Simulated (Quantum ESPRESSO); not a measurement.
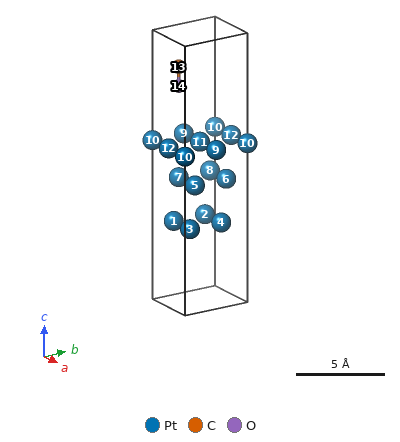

*The structure as given in the input (ball-and-stick view of the cell of the calculation, with the vacuum cut short, seen slightly off an axis; atoms are numbered from 1 in the order of the input). An atom can appear more than once, as a periodic image.*

## Workfunction calculation of Pt$_{12}$CO (part 1 of 2)

Pt$_{12}$CO (slab, 14 atoms in the cell), computed with Kohn-Sham DFT of a periodic cell, LDA, JTH 2.0 LDA, no spin polarisation (Quantum ESPRESSO 7.5).

The structure derives from an entry of the Crystallography Open Database.

Input:
```
&CONTROL
  calculation = 'scf'
  prefix = 'pwscf'
  outdir = './tmp'
  pseudo_dir = './pseudo'
  tprnfor = .true.
  disk_io = 'low'
  tefield = .true.
  dipfield = .true.
/
&SYSTEM
  ibrav = 0
  celldm(1) = 8
  nat = 14
  ntyp = 3
  ecutwfc = 45
  ecutrho = 270
  nbnd = 82
  occupations = 'smearing'
  smearing = 'fd'
  degauss = 0.01469973
  edir = 3
  emaxpos = 0.0007
  eopreg = 0.0422
  eamp = 0
/
&ELECTRONS
  conv_thr = 1.4d-08
  electron_maxstep = 150
  mixing_beta = 0.3
  mixing_mode = 'local-TF'
  tqr = .true.
/
ATOMIC_SPECIES
Pt   195.0840 Pt.LDA_PW-JTH.UPF
C     12.0110 C.LDA_PW-JTH.UPF
O     15.9990 O.LDA_PW-JTH.UPF
CELL_PARAMETERS alat
  1.3081103440873  -0.0000000000000   0.0000000000000
 -0.6540551720555   1.1328567889423  -0.0000000000000
  0.0000000000000   0.0000000000000   5.5915995342577
ATOMIC_POSITIONS crystal
Pt     0.3333332300    0.1666666000    0.3379580600
Pt     0.3333333000    0.6666666000    0.3379580600
Pt     0.8333332800    0.1666666000    0.3379580600
Pt     0.8333333500    0.6666666000    0.3379580600
Pt     0.6666667500    0.3333334100    0.4334645000
Pt     0.6666666400    0.8333334100    0.4334645000
Pt     0.1666667000    0.3333334100    0.4334645000
Pt     0.1666667700    0.8333334100    0.4334645000
Pt     0.0000000700    0.5000000000    0.5289709400
Pt     0.0000000000    0.0000000000    0.5289709400
Pt     0.4999999400    0.5000000000    0.5289709400
Pt     0.5000000500    0.0000000000    0.5289709400
C      0.1666679700    0.3333348600    0.7057228800
O      0.1666642700    0.3333361200    0.6579364500
K_POINTS automatic
4 4 1 0 0 0
```

File pp_density.in:
```
&INPUTPP
  prefix = 'pwscf'
  outdir = './tmp'
  filplot = 'density.dat'
  plot_num = 0
/
&PLOT
  nfile = 1
  filepp(1) = 'density.dat'
  iflag = 3
  output_format = 6
  fileout = 'density.cube'
/
```

File pp_potential.in:
```
&INPUTPP
  prefix = 'pwscf'
  outdir = './tmp'
  filplot = 'potential.dat'
  plot_num = 11
/
&PLOT
  nfile = 1
  filepp(1) = 'potential.dat'
  iflag = 3
  output_format = 6
  fileout = 'potential.cube'
/
```

Hardware: 4 threads of Arm Neoverse V1, 24 GiB of memory available, shared host.

Command:
```bash
OMP_NUM_THREADS=1 mpirun -n 4 pw.x -in pw.in > pw.out
OMP_NUM_THREADS=1 mpirun -n 1 pp.x -in pp_density.in > pp_density.out
OMP_NUM_THREADS=1 mpirun -n 1 pp.x -in pp_potential.in > pp_potential.out
```

Output:
```
This program is part of the open-source Quantum ESPRESSO suite
     for quantum simulation of materials; please cite
         "P. Giannozzi et al., J. Phys.:Condens. Matter 21 395502 (2009);
         "P. Giannozzi et al., J. Phys.:Condens. Matter 29 465901 (2017);
         "P. Giannozzi et al., J. Chem. Phys. 152 154105 (2020);
          URL
     in publications or presentations arising from this work. More details at

     Presently no symmetry can be used with electric field

     file Pt.LDA_PW-JTH.UPF: wavefunction(s)  6S 0S 6P 0P 5D 0D renormalized
     file C.LDA_PW-JTH.UPF: wavefunction(s)  0S 2P 0P renormalized
     file O.LDA_PW-JTH.UPF: wavefunction(s)  0S 2P 0P renormalized

     Subspace diagonalization in iterative solution of the eigenvalue problem:
     a serial algorithm will be used

     --------------------
     sticks:   dense  smooth     PW     G-vecs:    dense   smooth      PW
     Min         513     342    101                79523    43264    6971
     Max         514     343    103                79540    43275    6972
     Sum        2053    1369    409               318113   173075   27885

     Using Slab Decomposition

     bravais-lattice index     =            0
     lattice parameter (alat)  =       8.0000  a.u.
     unit-cell volume          =    4242.5348 (a.u.)^3
     number of atoms/cell      =           14
     number of atomic types    =            3
     number of electrons       =       130.00
     number of Kohn-Sham states=           82
     kinetic-energy cutoff     =      45.0000  Ry
     charge density cutoff     =     270.0000  Ry
     scf convergence threshold =      1.4E-08
     mixing beta               =       0.3000
     number of iterations used =            8  local-TF  mixing
     Exchange-correlation= SLA PW NOGX NOGC
                           (   1   4   0   0   0   0   0)

     celldm(1)=   8.000000  celldm(2)=   0.000000  celldm(3)=   0.000000
     celldm(4)=   0.000000  celldm(5)=   0.000000  celldm(6)=   0.000000

     crystal axes: (cart. coord. in units of alat)
               a(1) = (   1.308110  -0.000000   0.000000 )
               a(2) = (  -0.654055   1.132857  -0.000000 )
               a(3) = (   0.000000   0.000000   5.591600 )

     reciprocal axes: (cart. coord. in units 2 pi/alat)
               b(1) = (  0.764462  0.441362 -0.000000 )
               b(2) = (  0.000000  0.882724 -0.000000 )
               b(3) = (  0.000000  0.000000  0.178840 )

     PseudoPot. # 1 for Pt read from file:
     Pt.LDA_PW-JTH.UPF
     Pseudo is Projector augmented-wave + core cor, Zval = 10.0
     Generated using ATOMPAW code
     Shape of augmentation charge: SINC**2
     Using radial grid of 1126 points,  6 beta functions with:
                l(1) =   0
                l(2) =   0
                l(3) =   1
                l(4) =   1
                l(5) =   2
                l(6) =   2
     Q(r) pseudized with 0 coefficients

     PseudoPot. # 2 for C  read from file:
     C.LDA_PW-JTH.UPF
     Pseudo is Projector augmented-wave + core cor, Zval =  4.0
     Generated using ATOMPAW code
     Shape of augmentation charge: SINC**2
     Using radial grid of  920 points,  4 beta functions with:
                l(1) =   0
                l(2) =   0
                l(3) =   1
                l(4) =   1
     Q(r) pseudized with 0 coefficients

     PseudoPot. # 3 for O  read from file:
     O.LDA_PW-JTH.UPF
     Pseudo is Projector augmented-wave + core cor, Zval =  6.0
     Generated using ATOMPAW code
     Shape of augmentation charge: SINC**2
     Using radial grid of  943 points,  4 beta functions with:
                l(1) =   0
                l(2) =   0
                l(3) =   1
                l(4) =   1
     Q(r) pseudized with 0 coefficients

     atomic species   valence    mass     pseudopotential
     Pt               10.00   195.08400     Pt( 1.00)
     C                 4.00    12.01100     C ( 1.00)
     O                 6.00    15.99900     O ( 1.00)

     No symmetry found

   Cartesian axes

     site n.     atom                  positions (alat units)
         1        Pt     tau(   1) = (   0.3270275   0.1888094   1.8897261  )
         2        Pt     tau(   2) = (  -0.0000000   0.7552378   1.8897261  )
         3        Pt     tau(   3) = (   0.9810827   0.1888094   1.8897261  )
         4        Pt     tau(   4) = (   0.6540552   0.7552378   1.8897261  )
         5        Pt     tau(   5) = (   0.6540552   0.3776190   2.4237599  )
         6        Pt     tau(   6) = (   0.3270275   0.9440474   2.4237599  )
         7        Pt     tau(   7) = (  -0.0000000   0.3776190   2.4237599  )
         8        Pt     tau(   8) = (  -0.3270275   0.9440474   2.4237599  )
         9        Pt     tau(   9) = (  -0.3270275   0.5664284   2.9577937  )
        10        Pt     tau(  10) = (   0.0000000   0.0000000   2.9577937  )
        11        Pt     tau(  11) = (   0.3270275   0.5664284   2.9577937  )
        12        Pt     tau(  12) = (   0.6540552   0.0000000   2.9577937  )
        13        C      tau(  13) = (   0.0000007   0.3776207   3.9461197  )
        14        O      tau(  14) = (  -0.0000050   0.3776221   3.6789171  )

     number of k points=    10  Fermi-Dirac smearing, width (Ry)=  0.0147
                       cart. coord. in units 2pi/alat
        k(    1) = (   0.0000000   0.0000000   0.0000000), wk =   0.1250000
        k(    2) = (   0.0000000   0.2206810   0.0000000), wk =   0.2500000
        k(    3) = (   0.0000000  -0.4413621   0.0000000), wk =   0.1250000
        k(    4) = (   0.1911154   0.1103405   0.0000000), wk =   0.2500000
        k(    5) = (   0.1911154   0.3310215   0.0000000), wk =   0.2500000
        k(    6) = (   0.1911154  -0.3310215   0.0000000), wk =   0.2500000
        k(    7) = (   0.1911154  -0.1103405   0.0000000), wk =   0.2500000
        k(    8) = (  -0.3822308  -0.2206810   0.0000000), wk =   0.1250000
        k(    9) = (  -0.3822308  -0.0000000   0.0000000), wk =   0.2500000
        k(   10) = (  -0.3822308  -0.6620431   0.0000000), wk =   0.1250000

     Dense  grid:   318113 G-vectors     FFT dimensions: (  60,  60, 240)

     Smooth grid:   173075 G-vectors     FFT dimensions: (  45,  45, 192)
     Real space treatment of Q(r)

     Check: negative core charge=   -0.000005

     Initializing real-space augmentation for DENSE grid
     Message from routine real_space_q:
     integrated real space q too different from target q
     Largest difference:   0.000729 for atom type # 3

     Initial potential from superposition of free atoms

     starting charge     129.9984, renormalised to     130.0000

     negative rho (up, down):  8.019E-04 0.000E+00

     Adding external electric field

     Computed dipole along edir(3) :
        Dipole               -0.0009 Ry au,         -0.0023 Debye
        Dipole field         -0.0000 Ry au,

        Potential amp.        0.0002 Ry
        Total length         42.8451 bohr

     Starting wfcs are  232 randomized atomic wfcs
     Checking if some PAW data can be deallocated...

     Self-consistent Calculation

     iteration #  1     ecut=    45.00 Ry     beta= 0.30
     Davidson diagonalization with overlap
     ethr =  1.00E-02,  avg # of iterations =  3.1

     Threshold (ethr) on eigenvalues was too large:
     Diagonalizing with lowered threshold

     Davidson diagonalization with overlap
     ethr =  7.40E-04,  avg # of iterations =  5.0

     negative rho (up, down):  2.720E-03 0.000E+00

     Adding external electric field

     Computed dipole along edir(3) :
        Dipole                0.0399 Ry au,          0.1014 Debye
        Dipole field          0.0001 Ry au,

        Potential amp.       -0.0101 Ry
        Total length         42.8451 bohr

     total energy              =   -8780.57107263 Ry
     estimated scf accuracy    <       1.13736279 Ry

     iteration #  2     ecut=    45.00 Ry     beta= 0.30
     Davidson diagonalization with overlap
     ethr =  8.75E-04,  avg # of iterations =  2.1

     negative rho (up, down):  6.397E-03 0.000E+00

     Adding external electric field

     Computed dipole along edir(3) :
        Dipole                0.1060 Ry au,          0.2695 Debye
        Dipole field          0.0003 Ry au,

        Potential amp.       -0.0269 Ry
        Total length         42.8451 bohr

     total energy              =   -8780.40189028 Ry
     estimated scf accuracy    <       0.50601381 Ry

     iteration #  3     ecut=    45.00 Ry     beta= 0.30
     Davidson diagonalization with overlap
     ethr =  3.89E-04,  avg # of iterations =  4.5

     negative rho (up, down):  5.560E-03 0.000E+00

     Adding external electric field

     Computed dipole along edir(3) :
        Dipole                0.1381 Ry au,          0.3510 Debye
        Dipole field          0.0004 Ry au,

        Potential amp.       -0.0351 Ry
        Total length         42.8451 bohr

     total energy              =   -8780.45943826 Ry
     estimated scf accuracy    <       0.06941193 Ry

     iteration #  4     ecut=    45.00 Ry     beta= 0.30
     Davidson diagonalization with overlap
     ethr =  5.34E-05,  avg # of iterations =  7.1

     negative rho (up, down):  3.493E-03 0.000E+00

     Adding external electric field

     Computed dipole along edir(3) :
        Dipole                0.1583 Ry au,          0.4023 Debye
        Dipole field          0.0005 Ry au,

        Potential amp.       -0.0402 Ry
        Total length         42.8451 bohr

     total energy              =   -8780.46965784 Ry
     estimated scf accuracy    <       0.02331239 Ry

     iteration #  5     ecut=    45.00 Ry     beta= 0.30
     Davidson diagonalization with overlap
     c_bands:  1 eigenvalues not converged
     c_bands:  1 eigenvalues not converged
     ethr =  1.79E-05,  avg # of iterations =  7.6

     negative rho (up, down):  2.582E-03 0.000E+00

     Adding external electric field

     Computed dipole along edir(3) :
        Dipole                0.1783 Ry au,          0.4532 Debye
        Dipole field          0.0005 Ry au,

        Potential amp.       -0.0453 Ry
        Total length         42.8451 bohr

     total energy              =   -8780.46901333 Ry
     estimated scf accuracy    <       0.01397836 Ry

     iteration #  6     ecut=    45.00 Ry     beta= 0.30
     Davidson diagonalization with overlap
     ethr =  1.08E-05,  avg # of iterations =  5.0

     negative rho (up, down):  2.212E-03 0.000E+00

     Adding external electric field

     Computed dipole along edir(3) :
        Dipole                0.1791 Ry au,          0.4552 Debye
        Dipole field          0.0005 Ry au,

        Potential amp.       -0.0455 Ry
        Total length         42.8451 bohr

     total energy              =   -8780.46994151 Ry
     estimated scf accuracy    <       0.00639969 Ry

     iteration #  7     ecut=    45.00 Ry     beta= 0.30
     Davidson diagonalization with overlap
     ethr =  4.92E-06,  avg # of iterations =  5.4

     negative rho (up, down):  3.558E-03 0.000E+00

     Adding external electric field

     Computed dipole along edir(3) :
        Dipole                0.1695 Ry au,          0.4308 Debye
        Dipole field          0.0005 Ry au,

        Potential amp.       -0.0430 Ry
        Total length         42.8451 bohr

     total energy              =   -8780.47026658 Ry
     estimated scf accuracy    <       0.00573548 Ry

     iteration #  8     ecut=    45.00 Ry     beta= 0.30
     Davidson diagonalization with overlap
     ethr =  4.41E-06,  avg # of iterations =  5.7

     negative rho (up, down):  3.316E-03 0.000E+00

     Adding external electric field

     Computed dipole along edir(3) :
        Dipole                0.1552 Ry au,          0.3945 Debye
        Dipole field          0.0005 Ry au,

        Potential amp.       -0.0394 Ry
        Total length         42.8451 bohr

     total energy              =   -8780.47051822 Ry
     estimated scf accuracy    <       0.00162838 Ry

     iteration #  9     ecut=    45.00 Ry     beta= 0.30
     Davidson diagonalization with overlap
     ethr =  1.25E-06,  avg # of iterations =  4.8

     negative rho (up, down):  3.875E-03 0.000E+00

     Adding external electric field

     Computed dipole along edir(3) :
        Dipole                0.0961 Ry au,          0.2442 Debye
        Dipole field          0.0003 Ry au,

        Potential amp.       -0.0244 Ry
        Total length         42.8451 bohr

     total energy              =   -8780.47065546 Ry
     estimated scf accuracy    <       0.00136425 Ry

     iteration # 10     ecut=    45.00 Ry     beta= 0.30
     Davidson diagonalization with overlap
     ethr =  1.05E-06,  avg # of iterations =  8.1

     negative rho (up, down):  3.815E-03 0.000E+00

     Adding external electric field

     Computed dipole along edir(3) :
        Dipole                0.0800 Ry au,          0.2033 Debye
        Dipole field          0.0002 Ry au,

        Potential amp.       -0.0203 Ry
        Total length         42.8451 bohr

     total energy              =   -8780.47085628 Ry
     estimated scf accuracy    <       0.00369652 Ry

     iteration # 11     ecut=    45.00 Ry     beta= 0.30
     Davidson diagonalization with overlap
     ethr =  1.05E-06,  avg # of iterations =  1.2

     negative rho (up, down):  4.012E-03 0.000E+00

     Adding external electric field

     Computed dipole along edir(3) :
        Dipole                0.0341 Ry au,          0.0868 Debye
        Dipole field          0.0001 Ry au,

        Potential amp.       -0.0087 Ry
        Total length         42.8451 bohr

     total energy              =   -8780.47057739 Ry
     estimated scf accuracy    <       0.00227903 Ry

     iteration # 12     ecut=    45.00 Ry     beta= 0.30
     Davidson diagonalization with overlap
     ethr =  1.05E-06,  avg # of iterations =  8.2

     negative rho (up, down):  4.062E-03 0.000E+00

     Adding external electric field

     Computed dipole along edir(3) :
        Dipole                0.0159 Ry au,          0.0405 Debye
        Dipole field          0.0000 Ry au,

        Potential amp.       -0.0040 Ry
        Total length         42.8451 bohr

     total energy              =   -8780.47050740 Ry
     estimated scf accuracy    <       0.00106808 Ry

     iteration # 13     ecut=    45.00 Ry     beta= 0.30
     Davidson diagonalization with overlap
     ethr =  8.22E-07,  avg # of iterations =  1.4

     negative rho (up, down):  4.063E-03 0.000E+00

     Adding external electric field

     Computed dipole along edir(3) :
        Dipole               -0.0070 Ry au,         -0.0177 Debye
        Dipole field         -0.0000 Ry au,

        Potential amp.        0.0018 Ry
        Total length         42.8451 bohr

     total energy              =   -8780.47045814 Ry
     estimated scf accuracy    <       0.00031053 Ry

     iteration # 14     ecut=    45.00 Ry     beta= 0.30
     Davidson diagonalization with overlap
     c_bands:  1 eigenvalues not converged
     c_bands:  1 eigenvalues not converged
     c_bands:  1 eigenvalues not converged
     ethr =  2.39E-07,  avg # of iterations =  9.7

     negative rho (up, down):  3.754E-03 0.000E+00

     Adding external electric field

     Computed dipole along edir(3) :
        Dipole               -0.0176 Ry au,         -0.0449 Debye
        Dipole field         -0.0001 Ry au,

        Potential amp.        0.0045 Ry
        Total length         42.8451 bohr

     total energy              =   -8780.47046025 Ry
     estimated scf accuracy    <       0.00008259 Ry

     iteration # 15     ecut=    45.00 Ry     beta= 0.30
     Davidson diagonalization with overlap
     c_bands:  1 eigenvalues not converged
     c_bands:  1 eigenvalues not converged
     c_bands:  1 eigenvalues not converged
     ethr =  6.35E-08,  avg # of iterations = 10.0

     negative rho (up, down):  3.612E-03 0.000E+00

     Adding external electric field

     Computed dipole along edir(3) :
        Dipole               -0.0158 Ry au,         -0.0402 Debye
        Dipole field         -0.0000 Ry au,

        Potential amp.        0.0040 Ry
        Total length         42.8451 bohr

     total energy              =   -8780.47048434 Ry
     estimated scf accuracy    <       0.00007342 Ry

     iteration # 16     ecut=    45.00 Ry     beta= 0.30
     Davidson diagonalization with overlap
     ethr =  5.65E-08,  avg # of iterations =  3.1

     negative rho (up, down):  3.048E-03 0.000E+00

     Adding external electric field

     Computed dipole along edir(3) :
        Dipole               -0.0186 Ry au,         -0.0473 Debye
        Dipole field         -0.0001 Ry au,

        Potential amp.        0.0047 Ry
        Total length         42.8451 bohr

     total energy              =   -8780.47047797 Ry
     estimated scf accuracy    <       0.00003036 Ry

     iteration # 17     ecut=    45.00 Ry     beta= 0.30
     Davidson diagonalization with overlap
     ethr =  2.34E-08,  avg # of iterations =  4.7

     negative rho (up, down):  2.404E-03 0.000E+00

     Adding external electric field

     Computed dipole along edir(3) :
        Dipole               -0.0191 Ry au,         -0.0487 Debye
        Dipole field         -0.0001 Ry au,

        Potential amp.        0.0049 Ry
        Total length         42.8451 bohr

     total energy              =   -8780.47047879 Ry
     estimated scf accuracy    <       0.00002419 Ry

     iteration # 18     ecut=    45.00 Ry     beta= 0.30
     Davidson diagonalization with overlap
     ethr =  1.86E-08,  avg # of iterations =  7.6

     negative rho (up, down):  1.896E-03 0.000E+00

     Adding external electric field
```

The Quantum ESPRESSO run behind this needed 6.6 min on 4 MPI ranks of Arm Neoverse V1. The machine was shared with other jobs, which can slow a run.
